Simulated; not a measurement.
**Molecular dynamics of C6H13Br (part 1 of 2)**

System: C6H13Br, SMILES CCCCCCBr.
Method: RKS BLYP-d4/6-31G*.

The geometry comes from this level: PBE0-D4/def2-TZVP. Figures and captions count atoms from 1; the log counts them from 0 in places.

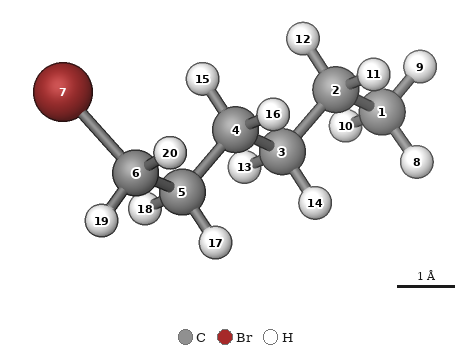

*The input geometry (ball-and-stick view, seen at a tilt; atoms are numbered from 1 in the order of the input).*

Bond lengths as drawn: Br–C 1.95 Å, C–C 1.51 to 1.52 Å and C–H 1.09 to 1.10 Å.

### Input
```yaml
crystal:
  periodic: [false, false, false]
  atoms:
    - {symbol: C, position_ang: [1.320706, -2.415679, -1.648739]}
    - {symbol: C, position_ang: [1.328516, -1.300721, -0.617752]}
    - {symbol: C, position_ang: [-0.011109, -0.593293, -0.498466]}
    - {symbol: C, position_ang: [-0.009577, 0.528430, 0.525556]}
    - {symbol: C, position_ang: [-1.352459, 1.227507, 0.636627]}
    - {symbol: C, position_ang: [-1.401169, 2.336084, 1.658922]}
    - {symbol: Br, position_ang: [-0.260476, 3.847159, 1.178212]}
    - {symbol: H, position_ang: [0.578076, -3.178664, -1.398470]}
    - {symbol: H, position_ang: [2.293133, -2.908623, -1.715879]}
    - {symbol: H, position_ang: [1.074005, -2.031040, -2.642381]}
    - {symbol: H, position_ang: [1.610444, -1.705579, 0.361176]}
    - {symbol: H, position_ang: [2.100639, -0.566303, -0.873967]}
    - {symbol: H, position_ang: [-0.294395, -0.188547, -1.478228]}
    - {symbol: H, position_ang: [-0.785865, -1.326603, -0.240113]}
    - {symbol: H, position_ang: [0.759018, 1.262839, 0.263386]}
    - {symbol: H, position_ang: [0.272008, 0.127712, 1.507498]}
    - {symbol: H, position_ang: [-2.119708, 0.497014, 0.927114]}
    - {symbol: H, position_ang: [-1.654817, 1.619796, -0.339677]}
    - {symbol: H, position_ang: [-2.398676, 2.758579, 1.758565]}
    - {symbol: H, position_ang: [-1.048286, 2.009918, 2.636594]}
basis:
  gaussian: {orbitals: "6-31G*"}
hamiltonian: {xc: {name: BLYP}, dispersion: d4}
md: {timestep: 1 fs, n_steps: 50, ensemble: nve, temperature: 1500, initial_velocities: maxwell_boltzmann, seed: 715}
```

Launched with:
```bash
dft run in.yaml --threads 2 --pin off --events-out ev --progress --plain --max-ram 32768MiB --backend cpu
```

### Log
```
Functional definition: BLYP
  name "BLYP"
  cite "Becke, Phys. Rev. A 38, 3098 (1988) doi:10.1103/PhysRevA.38.3098"
  cite "Lee, Yang & Parr, Phys. Rev. B 37, 785 (1988) doi:10.1103/PhysRevB.37.785"
  parameter beta = 0.0042
  parameter a = 0.04918
  parameter b = 0.132
  parameter c = 0.2533
  parameter d = 0.349
  exchange = b88_x(beta = beta)
  correlation = lyp_c(a = a, b = b, c = c, d = d)
1932 factors; their error is unknown
mean field evaluation 1: about -76452.4924 eV, gradient 8.2e1 eV
mean field evaluation 2: about -76428.5114 eV, gradient 1.2e2 eV
mean field evaluation 4: about -76469.1682 eV, gradient 8.3e0 eV
mean field evaluation 8: about -76469.3320 eV, gradient 1.7e-1 eV
mean field evaluation 16: about -76469.2012 eV, gradient 5.0e-3 eV
mean field -76469.20116628 eV, -2810.1913101744 hartree, gradient 6.4e-6 eV, S^2 0.000000; 0 other end points of the search recorded, 0 dependent functions left out
the calculation of the forces begins
reference -76469.20154653 eV, -2810.1913241487 hartree; 42, 42 occupied and 109, 109 virtual orbitals, 1932 factors
md step     0: t =     0.00 fs  T =  1500.0 K  F+E_penalty+E_count = -76470.13954989 eV  E_kin = 3.490020 eV  conserved = -76466.64952992 eV  (31 SCF iters)
these checks for a lower state are left out or cut short: starts, cluster_reference, orbital_swaps, neighbouring_geometries, increment
1932 factors; their error is unknown
mean field -76468.74032428 eV, -2810.1743745435 hartree, gradient 1.4e-5 eV, S^2 0.000000; 0 other end points of the search recorded, 0 dependent functions left out
the calculation of the forces begins
reference -76468.74070462 eV, -2810.1743885208 hartree; 42, 42 occupied and 109, 109 virtual orbitals, 1932 factors
md step     1: t =     1.00 fs  T =  1318.9 K  F+E_penalty+E_count = -76469.68098199 eV  E_kin = 3.068595 eV  conserved = -76466.61238699 eV  (30 SCF iters, 5 dispersion substeps)
[... from here on the SCF iterations and repeated set-up lines of each step are left out, up to the last step ...]
md step     2: t =     2.00 fs  T =  1000.2 K  F+E_penalty+E_count = -76468.89324838 eV  E_kin = 2.327147 eV  conserved = -76466.56610177 eV  (30 SCF iters, 5 dispersion substeps)
md step     3: t =     3.00 fs  T =   794.4 K  F+E_penalty+E_count = -76468.42091208 eV  E_kin = 1.848340 eV  conserved = -76466.57257196 eV  (30 SCF iters, 5 dispersion substeps)
md step     4: t =     4.00 fs  T =   700.4 K  F+E_penalty+E_count = -76468.22156087 eV  E_kin = 1.629524 eV  conserved = -76466.59203698 eV  (31 SCF iters, 5 dispersion substeps)
md step     5: t =     5.00 fs  T =   613.7 K  F+E_penalty+E_count = -76468.01668404 eV  E_kin = 1.427945 eV  conserved = -76466.58873883 eV  (31 SCF iters, 5 dispersion substeps)
md step     6: t =     6.00 fs  T =   529.1 K  F+E_penalty+E_count = -76467.81191398 eV  E_kin = 1.231078 eV  conserved = -76466.58083646 eV  (31 SCF iters, 5 dispersion substeps)
md step     7: t =     7.00 fs  T =   486.2 K  F+E_penalty+E_count = -76467.71237441 eV  E_kin = 1.131117 eV  conserved = -76466.58125764 eV  (31 SCF iters, 5 dispersion substeps)
md step     8: t =     8.00 fs  T =   501.2 K  F+E_penalty+E_count = -76467.74369219 eV  E_kin = 1.166112 eV  conserved = -76466.57758001 eV  (30 SCF iters, 5 dispersion substeps)
md step     9: t =     9.00 fs  T =   618.4 K  F+E_penalty+E_count = -76468.00258448 eV  E_kin = 1.438762 eV  conserved = -76466.56382212 eV  (31 SCF iters, 5 dispersion substeps)
md step    10: t =    10.00 fs  T =   881.6 K  F+E_penalty+E_count = -76468.64234768 eV  E_kin = 2.051147 eV  conserved = -76466.59120054 eV  (31 SCF iters, 5 dispersion substeps)
md step    11: t =    11.00 fs  T =  1132.2 K  F+E_penalty+E_count = -76469.26516079 eV  E_kin = 2.634262 eV  conserved = -76466.63089861 eV  (30 SCF iters, 5 dispersion substeps)
md step    12: t =    12.00 fs  T =  1165.3 K  F+E_penalty+E_count = -76469.32575721 eV  E_kin = 2.711312 eV  conserved = -76466.61444483 eV  (30 SCF iters, 5 dispersion substeps)
md step    13: t =    13.00 fs  T =  1045.1 K  F+E_penalty+E_count = -76469.01264893 eV  E_kin = 2.431498 eV  conserved = -76466.58115102 eV  (29 SCF iters, 5 dispersion substeps)
md step    14: t =    14.00 fs  T =   944.5 K  F+E_penalty+E_count = -76468.77925663 eV  E_kin = 2.197526 eV  conserved = -76466.58173109 eV  (30 SCF iters, 5 dispersion substeps)
md step    15: t =    15.00 fs  T =   884.6 K  F+E_penalty+E_count = -76468.65235346 eV  E_kin = 2.058098 eV  conserved = -76466.59425498 eV  (30 SCF iters, 5 dispersion substeps)
md step    16: t =    16.00 fs  T =   805.6 K  F+E_penalty+E_count = -76468.46496681 eV  E_kin = 1.874461 eV  conserved = -76466.59050539 eV  (31 SCF iters, 5 dispersion substeps)
md step    17: t =    17.00 fs  T =   716.3 K  F+E_penalty+E_count = -76468.24824791 eV  E_kin = 1.666602 eV  conserved = -76466.58164552 eV  (31 SCF iters, 5 dispersion substeps)
md step    18: t =    18.00 fs  T =   662.9 K  F+E_penalty+E_count = -76468.12319143 eV  E_kin = 1.542285 eV  conserved = -76466.58090622 eV  (31 SCF iters, 5 dispersion substeps)
md step    19: t =    19.00 fs  T =   658.5 K  F+E_penalty+E_count = -76468.11714580 eV  E_kin = 1.532225 eV  conserved = -76466.58492037 eV  (30 SCF iters, 5 dispersion substeps)
md step    20: t =    20.00 fs  T =   701.1 K  F+E_penalty+E_count = -76468.21064956 eV  E_kin = 1.631282 eV  conserved = -76466.57936727 eV  (51 SCF iters, 5 dispersion substeps)
md step    21: t =    21.00 fs  T =   827.5 K  F+E_penalty+E_count = -76468.50540689 eV  E_kin = 1.925379 eV  conserved = -76466.58002836 eV  (31 SCF iters, 5 dispersion substeps)
md step    22: t =    22.00 fs  T =   999.8 K  F+E_penalty+E_count = -76468.94475504 eV  E_kin = 2.326220 eV  conserved = -76466.61853507 eV  (31 SCF iters, 5 dispersion substeps)
md step    23: t =    23.00 fs  T =  1039.6 K  F+E_penalty+E_count = -76469.03498313 eV  E_kin = 2.418723 eV  conserved = -76466.61626063 eV  (30 SCF iters, 5 dispersion substeps)
md step    24: t =    24.00 fs  T =   943.1 K  F+E_penalty+E_count = -76468.77623460 eV  E_kin = 2.194322 eV  conserved = -76466.58191221 eV  (30 SCF iters, 5 dispersion substeps)
md step    25: t =    25.00 fs  T =   867.9 K  F+E_penalty+E_count = -76468.60178774 eV  E_kin = 2.019232 eV  conserved = -76466.58255595 eV  (30 SCF iters, 5 dispersion substeps)
md step    26: t =    26.00 fs  T =   828.9 K  F+E_penalty+E_count = -76468.52646996 eV  E_kin = 1.928613 eV  conserved = -76466.59785702 eV  (31 SCF iters, 5 dispersion substeps)
md step    27: t =    27.00 fs  T =   752.8 K  F+E_penalty+E_count = -76468.34460474 eV  E_kin = 1.751484 eV  conserved = -76466.59312088 eV  (31 SCF iters, 5 dispersion substeps)
md step    28: t =    28.00 fs  T =   652.3 K  F+E_penalty+E_count = -76468.09893455 eV  E_kin = 1.517754 eV  conserved = -76466.58118088 eV  (31 SCF iters, 5 dispersion substeps)
md step    29: t =    29.00 fs  T =   592.3 K  F+E_penalty+E_count = -76467.95539043 eV  E_kin = 1.378014 eV  conserved = -76466.57737614 eV  (31 SCF iters, 5 dispersion substeps)
md step    30: t =    30.00 fs  T =   601.6 K  F+E_penalty+E_count = -76467.98166412 eV  E_kin = 1.399797 eV  conserved = -76466.58186752 eV  (31 SCF iters, 5 dispersion substeps)
md step    31: t =    31.00 fs  T =   665.3 K  F+E_penalty+E_count = -76468.13355755 eV  E_kin = 1.547947 eV  conserved = -76466.58561072 eV  (31 SCF iters, 5 dispersion substeps)
md step    32: t =    32.00 fs  T =   776.6 K  F+E_penalty+E_count = -76468.38847547 eV  E_kin = 1.806921 eV  conserved = -76466.58155470 eV  (31 SCF iters, 5 dispersion substeps)
md step    33: t =    33.00 fs  T =   931.1 K  F+E_penalty+E_count = -76468.77114710 eV  E_kin = 2.166357 eV  conserved = -76466.60479032 eV  (31 SCF iters, 5 dispersion substeps)
md step    34: t =    34.00 fs  T =  1009.4 K  F+E_penalty+E_count = -76468.97019680 eV  E_kin = 2.348495 eV  conserved = -76466.62170203 eV  (30 SCF iters, 5 dispersion substeps)
md step    35: t =    35.00 fs  T =   936.5 K  F+E_penalty+E_count = -76468.77341924 eV  E_kin = 2.178829 eV  conserved = -76466.59459006 eV  (30 SCF iters, 5 dispersion substeps)
md step    36: t =    36.00 fs  T =   840.3 K  F+E_penalty+E_count = -76468.53219998 eV  E_kin = 1.955198 eV  conserved = -76466.57700244 eV  (31 SCF iters, 5 dispersion substeps)
md step    37: t =    37.00 fs  T =   812.9 K  F+E_penalty+E_count = -76468.48445536 eV  E_kin = 1.891452 eV  conserved = -76466.59300329 eV  (31 SCF iters, 5 dispersion substeps)
md step    38: t =    38.00 fs  T =   784.8 K  F+E_penalty+E_count = -76468.42558540 eV  E_kin = 1.825980 eV  conserved = -76466.59960578 eV  (31 SCF iters, 5 dispersion substeps)
md step    39: t =    39.00 fs  T =   709.0 K  F+E_penalty+E_count = -76468.23790326 eV  E_kin = 1.649611 eV  conserved = -76466.58829237 eV  (31 SCF iters, 5 dispersion substeps)
md step    40: t =    40.00 fs  T =   636.4 K  F+E_penalty+E_count = -76468.06016249 eV  E_kin = 1.480688 eV  conserved = -76466.57947442 eV  (31 SCF iters, 5 dispersion substeps)
md step    41: t =    41.00 fs  T =   621.3 K  F+E_penalty+E_count = -76468.02588214 eV  E_kin = 1.445465 eV  conserved = -76466.58041714 eV  (31 SCF iters, 5 dispersion substeps)
md step    42: t =    42.00 fs  T =   662.7 K  F+E_penalty+E_count = -76468.13178727 eV  E_kin = 1.541897 eV  conserved = -76466.58988991 eV  (31 SCF iters, 5 dispersion substeps)
md step    43: t =    43.00 fs  T =   722.5 K  F+E_penalty+E_count = -76468.27178161 eV  E_kin = 1.681090 eV  conserved = -76466.59069169 eV  (31 SCF iters, 5 dispersion substeps)
md step    44: t =    44.00 fs  T =   799.9 K  F+E_penalty+E_count = -76468.45156076 eV  E_kin = 1.861223 eV  conserved = -76466.59033823 eV  (31 SCF iters, 5 dispersion substeps)
md step    45: t =    45.00 fs  T =   874.6 K  F+E_penalty+E_count = -76468.64620160 eV  E_kin = 2.034970 eV  conserved = -76466.61123155 eV  (31 SCF iters, 5 dispersion substeps)
md step    46: t =    46.00 fs  T =   857.4 K  F+E_penalty+E_count = -76468.60038154 eV  E_kin = 1.994913 eV  conserved = -76466.60546887 eV  (30 SCF iters, 5 dispersion substeps)
md step    47: t =    47.00 fs  T =   768.4 K  F+E_penalty+E_count = -76468.37362194 eV  E_kin = 1.787762 eV  conserved = -76466.58586030 eV  (30 SCF iters, 5 dispersion substeps)
md step    48: t =    48.00 fs  T =   709.1 K  F+E_penalty+E_count = -76468.23241726 eV  E_kin = 1.649784 eV  conserved = -76466.58263338 eV  (31 SCF iters, 5 dispersion substeps)
md step    49: t =    49.00 fs  T =   699.0 K  F+E_penalty+E_count = -76468.21934297 eV  E_kin = 1.626263 eV  conserved = -76466.59307961 eV  (31 SCF iters, 5 dispersion substeps)
these checks for a lower state are left out or cut short: starts, cluster_reference, orbital_swaps, neighbouring_geometries, increment
1932 factors; their error is unknown
mean field -76467.28210921 eV, -2810.1207861281 hartree, gradient 2.2e-5 eV, S^2 0.000000; 0 other end points of the search recorded, 0 dependent functions left out
the calculation of the forces begins
reference -76467.28250221 eV, -2810.1208005706 hartree; 42, 42 occupied and 109, 109 virtual orbitals, 1932 factors
1932 factors; their error is unknown
mean field evaluation 416: about -76467.2821 eV, gradient 9.9e-2 eV
mean field -76467.28210921 eV, -2810.1207861281 hartree, gradient 2.2e-5 eV, S^2 0.000000; 1 other end points of the search recorded, 0 dependent functions left out
the calculation of the forces begins
reference -76467.28250221 eV, -2810.1208005706 hartree; 42, 42 occupied and 109, 109 virtual orbitals, 1932 factors
md step    50: t =    50.00 fs  T =   686.2 K  F+E_penalty+E_count = -76468.18724421 eV  E_kin = 1.596535 eV  conserved = -76466.59070925 eV  (51 SCF iters, 5 dispersion substeps)
```

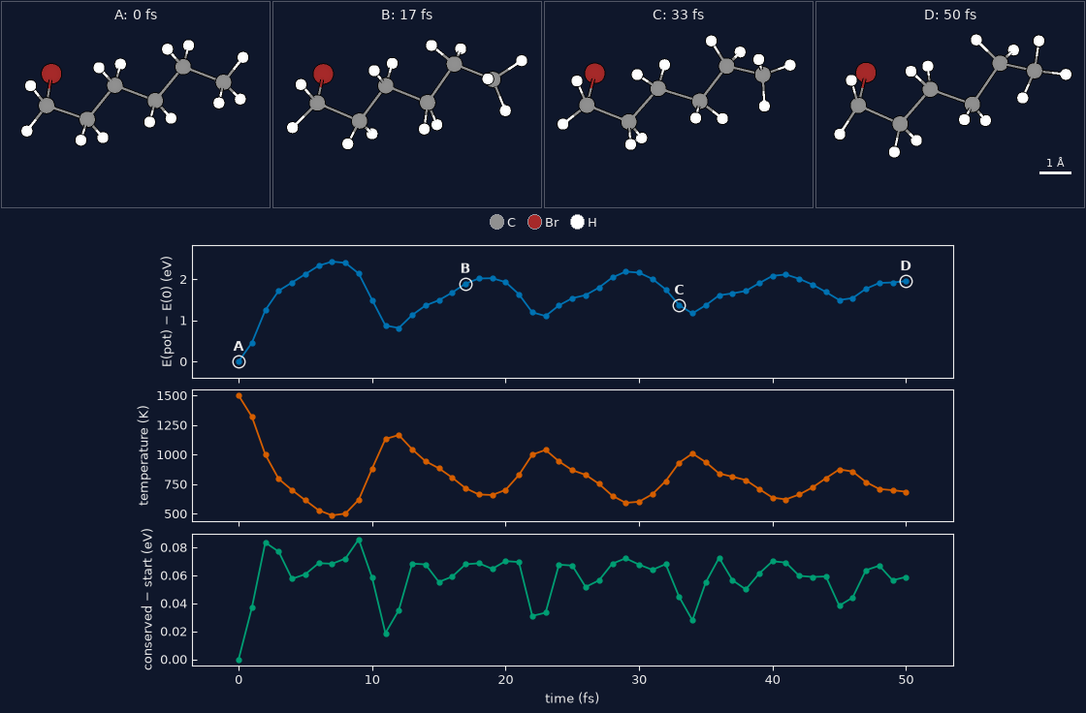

*Frames of the molecular dynamics (ball-and-stick, seen at a tilt) above the curves, on which the letters mark them.*

The trajectory kept here has 51 frames over 50 fs. The temperature starts at 1500 K, ranges from 486 to 1500 K and averages 762 K over the second half. The potential energy ends 1.952 eV above its first value. The conserved quantity stays within 0.086 eV. After an unweighted best fit of the last frame on the first, the root-mean-square displacement is 0.69 Å, and H10 has moved furthest (1.80 Å).

```
Total energy: -76468.18763721 eV, -2810.1540636682 hartree
Atom 0 at     1.499245    -2.683778    -1.386343 Å, force     1.161582    -0.577907     1.542270 eV/Å
Atom 1 at     1.403204    -1.163073    -0.829252 Å, force    -0.564489     0.078876     0.243003 eV/Å
Atom 2 at    -0.150885    -0.593011    -0.724214 Å, force     2.582520     0.314186     1.827936 eV/Å
Atom 3 at    -0.169619     0.515268     0.381545 Å, force    -0.666658    -0.134850     2.856555 eV/Å
Atom 4 at    -1.546146     1.263243     0.570706 Å, force     0.265298     0.249929    -1.288099 eV/Å
Atom 5 at    -1.463328     2.277515     1.756847 Å, force     0.247075    -1.535073    -1.033306 eV/Å
Atom 6 at    -0.213301     3.877032     1.218824 Å, force    -0.864047    -0.537987     0.449065 eV/Å
Atom 7 at     2.384164    -3.389873    -0.802558 Å, force    -2.232649     1.973786    -1.350856 eV/Å
Atom 8 at     1.822284    -2.675531    -2.488050 Å, force    -0.907933    -0.260137     1.218759 eV/Å
Atom 9 at     0.472062    -3.182746    -1.135283 Å, force     1.681749     0.459357    -0.911849 eV/Å
Atom 10 at     1.789443    -1.026847     0.222134 Å, force    -0.122980    -0.681348    -0.632672 eV/Å
Atom 11 at     2.055392    -0.448574    -1.422850 Å, force    -0.732810    -0.633137     0.192238 eV/Å
Atom 12 at    -0.402083    -0.047209    -1.633531 Å, force    -0.725730    -0.715019    -0.601120 eV/Å
Atom 13 at    -0.803779    -1.412998    -0.294076 Å, force     0.188093     0.629755    -1.232103 eV/Å
Atom 14 at     0.574728     1.357874     0.393695 Å, force    -0.145034    -0.683183    -1.051836 eV/Å
Atom 15 at     0.064114     0.092478     1.460959 Å, force    -0.310259    -0.058634    -1.686942 eV/Å
Atom 16 at    -2.525618     0.694299     0.640963 Å, force     1.080627    -0.392743     0.645913 eV/Å
Atom 17 at    -1.767619     1.745532    -0.415646 Å, force     0.271469     0.499425     0.463577 eV/Å
Atom 18 at    -2.552903     2.552966     1.854982 Å, force     1.280477     0.652576     1.030713 eV/Å
Atom 19 at    -0.860433     1.723078     2.583746 Å, force    -1.486301     1.352128    -0.681245 eV/Å
Dipole moment:    -0.256807    -0.380107    -0.007477 e Å
```

Cost: the run behind this (20 atoms in its input) took 2.7 min of wall time on 2 threads of AMD EPYC 7R13. The host was shared, so the time is rough. The program was a development build.
